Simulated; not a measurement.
**A series of single points on NaIn**

System: NaIn (Fd-3m, 4 atoms in the cell).
Method: DFT PBEsol, scalar-relativistic, plane waves, PAW, no spin polarisation.

The 8 runs differ only in the geometry, by an even scaling of the cell at fixed fractional positions. The structure derives from an entry of the Crystallography Open Database.

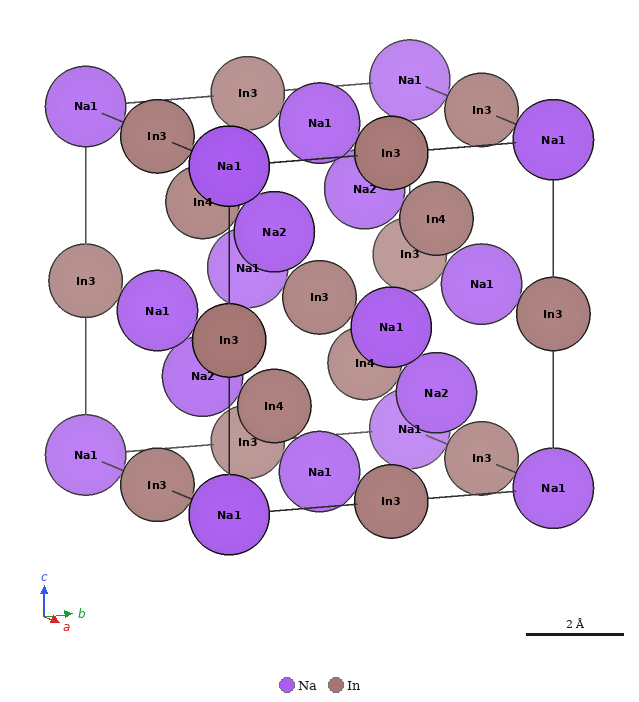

Figure 1. The structure of run 5 (spheres-only view of the cell 4 times as large as that of the calculation, set on its symmetry axes, seen slightly off an axis; atoms are numbered from 1 in the order of the input).

**Input of run 5**
```yaml
crystal:
  lattice:
    - [0.0, 3.6740652, 3.6740652]
    - [3.6740652, 0.0, 3.6740652]
    - [3.6740652, 3.6740652, 0.0]
  atoms:
    - { symbol: Na, position: [0.0, 0.0, 0.0] }
    - { symbol: Na, position: [0.25, 0.25, 0.25] }
    - { symbol: In, position: [0.5, 0.5, 0.5] }
    - { symbol: In, position: [0.75, 0.75, 0.75] }
basis:
  ecutwfc: 420
kpoints:
  mp_grid: { grid: [10, 10, 10] }
hamiltonian:
  xc: pbesol
scf:
  occupations: { method: gaussian, width: 0.1 }
output:
  forces: true
  stress: true
  eigenvalues: true
  populations: true
```

Run 6 differs from it as follows:
```diff
-    - [0.0, 3.6740652, 3.6740652]
-    - [3.6740652, 0.0, 3.6740652]
-    - [3.6740652, 3.6740652, 0.0]
+    - [0.0, 3.74694528, 3.74694528]
+    - [3.74694528, 0.0, 3.74694528]
+    - [3.74694528, 3.74694528, 0.0]
```

**Results, with one run withheld**

```tsv
run	volume per atom (Å³)	free energy per atom, from the lowest run given (meV)	pressure (GPa)
1	22.952	8.35	1.92
2	23.632	2.28	0.96
3	24.544	0.00	−0.12
4	24.635	0.09	−0.21
5	24.798	0.39	−0.37
6	26.303	?	?
7	27.337	22.89	−2.29
8	28.467	41.04	−2.84
```

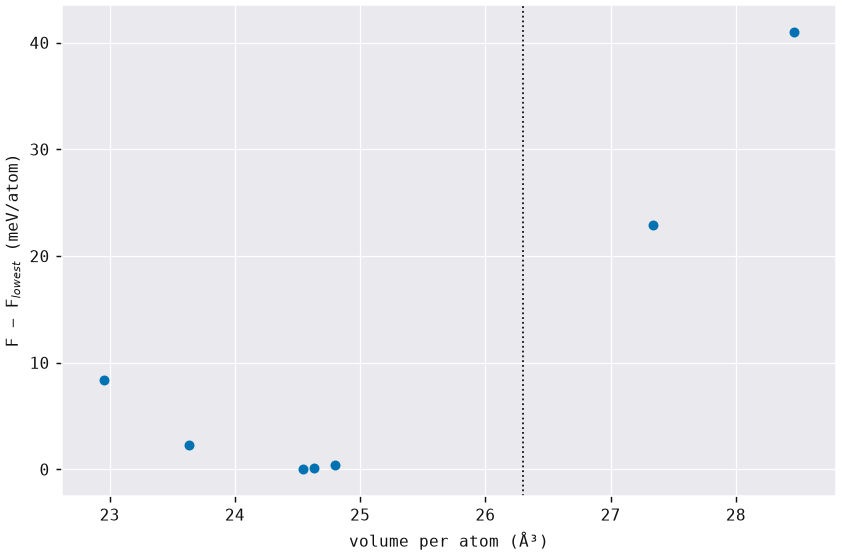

Figure 2. Free energy per atom of the runs given; the dotted line marks run 6.

Fit the runs given and predict run 6.

A cubic polynomial in V^(−2/3) (the Birch–Murnaghan form), fitted to the 7 runs given, misses them by at most 0.02 meV per atom. With x = V^(−2/3) − 0.11669 Å⁻², it reads F = 1.3064 − 1308.1 x + 3.1598e+05 x² + 8.3656e+05 x³ (meV per atom). At run 6 it gives 10.16 meV per atom, and the run itself gives 10.15. The slope of the fit gives a pressure −dF/dV of −1.64 GPa there, and the run prints −1.63 GPa. The fit has its minimum at 24.439 Å³ per atom, where V d²F/dV² gives 26.4 GPa: the bulk modulus at this level, since symmetry fixes the shape and the positions.

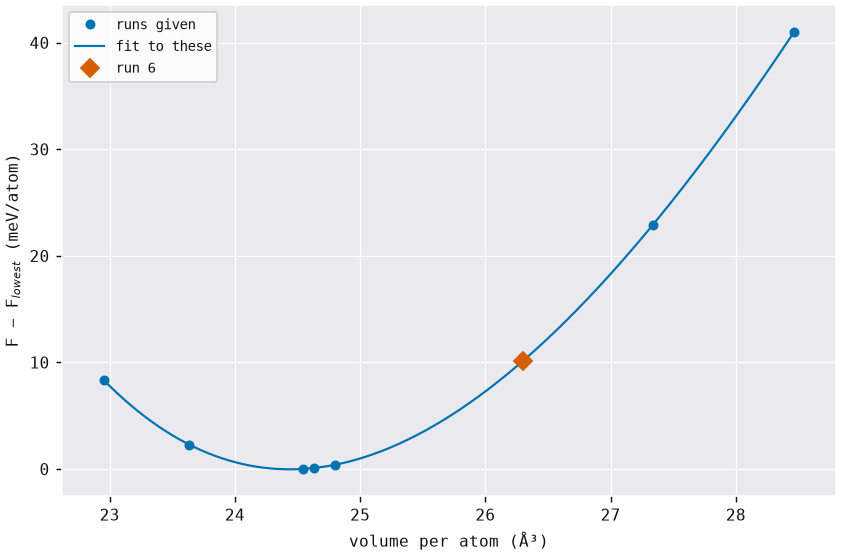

Figure 3. The fit and the withheld run.

**Output, shortened to warnings, some set-up lines, iterations and results (run 6)**
```
Basis set: ecut = 420 eV, 2085 PW (Γ), exchange–correlation on 72×72×72 points (8 copies of the dense FFT grid, shifted against one another)
Symmetry: 48 space group operations
k-points: 47 of 1000
Initial density: superposition of atomic densities (neutral atoms: chi_scale 0, normalization atom), corrected by the library's trained network
[...]
SCF iter   1: F=—  HF=-14003.149110 eV  |F-HF|=—  |Δ(HF+E_count)|=         —  Δρ=3.08e-3  dr2=4.83e-3  ethr=1.77e-3  ⟨swp⟩=6.0  Hψ=5479  notcnv=0
SCF iter   2: F=—  HF=-14003.145207 eV  |F-HF|=—  |Δ(HF+E_count)|=   3.90e-3  Δρ=1.44e-3  dr2=1.25e-3  ethr=1.10e-5  ⟨swp⟩=2.0  Hψ=2095  notcnv=0
SCF iter   3: F=—  HF=-14003.144959 eV  |F-HF|=—  |Δ(HF+E_count)|=   2.48e-4  Δρ=2.44e-4  dr2=8.28e-5  ethr=2.85e-6  ⟨swp⟩=2.2  Hψ=2068  notcnv=0
SCF iter   4: F=—  HF=-14003.144969 eV  |F-HF|=—  |Δ(HF+E_count)|=   1.06e-5  Δρ=1.35e-4  dr2=3.21e-5  ethr=1.88e-7  ⟨swp⟩=2.6  Hψ=1939  notcnv=0
SCF iter   5: F=—  HF=-14003.144969 eV  |F-HF|=—  |Δ(HF+E_count)|=   7.29e-7  Δρ=3.59e-5  dr2=4.96e-6  ethr=7.30e-8  ⟨swp⟩=1.4  Hψ=1265  notcnv=0
SCF iter   6: F=—  HF=-14003.144967 eV  |F-HF|=—  |Δ(HF+E_count)|=   1.75e-6  Δρ=1.25e-5  dr2=3.09e-7  ethr=1.13e-8  ⟨swp⟩=2.0  Hψ=1435  notcnv=0
SCF iter   7: F=-14003.144967 eV  HF=-14003.144967 eV  |F-HF|=1.27e-9  |Δ(HF+E_count)|=   8.33e-8  Δρ=2.26e-6  dr2=7.66e-9  ethr=2.27e-10  ⟨swp⟩=6.6  Hψ=4709  notcnv=0
SCF 1 converged in 7 iterations: F = -14003.144967 eV  dr2 = 7.66e-9
SCF converged after 7 iterations
Free energy (F): -14003.144967 eV
Harris-Foulkes:  -14003.144967 eV  (|F-HF|=1.27e-9)
Internal energy: -14003.140758 eV  (E = F + TS)
E sigma→0 (E₀):  -14003.142862 eV
Entropy (-TS):   -0.004209 eV (-1.052 meV/atom)
Fermi energy:    6.690503 eV
--- Per-component energies (eV) ---
  E_band       = -529.828232
  E_kinetic    = 725.135671
  E_local      = -4919.138779  (includes V_loc(G=0)·N_el)
  E_nonlocal   = 966.002611
  E_hartree    = 1837.266313
  E_xc         = -503.801703
  E_vxc        = -298.912617  (∫ρ·V_xc dr)
  E_paw        = -8670.917830  (= ΣΔE_a)
  E_vpaw       = -677.447797  (= ΣTr[D̂ρ^β])
  E_aug_tail   = 0.000015  (compensation charges beyond the density's cutoff)
  E_ewald      = -3438.268248
  E_core_change = 0.581193  (= ΣΔE_core)
  E_smearing   = -0.004209  (= −TS)
  E_closure    = 0.000000  (closes the sum)
  Σ components = -14003.144967   (vs F -14003.144967, Δ=0.00e0)
--- Forces (eV/Å), atoms counted from 1 ---
  atom   1  Na    -0.00000000    -0.00000000    -0.00000000
  atom   2  Na    -0.00000000    -0.00000000    -0.00000000
  atom   3  In    -0.00000000     0.00000000    -0.00000000
  atom   4  In     0.00000000    -0.00000000     0.00000000
  max |Σ_I F_I| component: 1.62e-17 eV/Å
--- Stress (GPa, compression-positive) ---
       -1.633999       0.000000      -0.000000
        0.000000      -1.633999       0.000000
       -0.000000       0.000000      -1.633999
  P = ⅓ Tr σ = -1.6340 GPa (-16.340 kbar)
--- Löwdin populations: 4 sites ---
  site symbol       q [e]
     0     Na      8.3224
     1     Na      8.3224
     2     In     13.6503
     3     In     13.6503
  spilling = 0.001240 (of n_electrons = 44.000000)
```

Cost: 8 timed runs behind this (PBEsol single point; inputs of 4 atoms) needed 4.2 to 5.7 s of wall time each (median 4.6 s), on one thread (processor not recorded). The program was a development build.
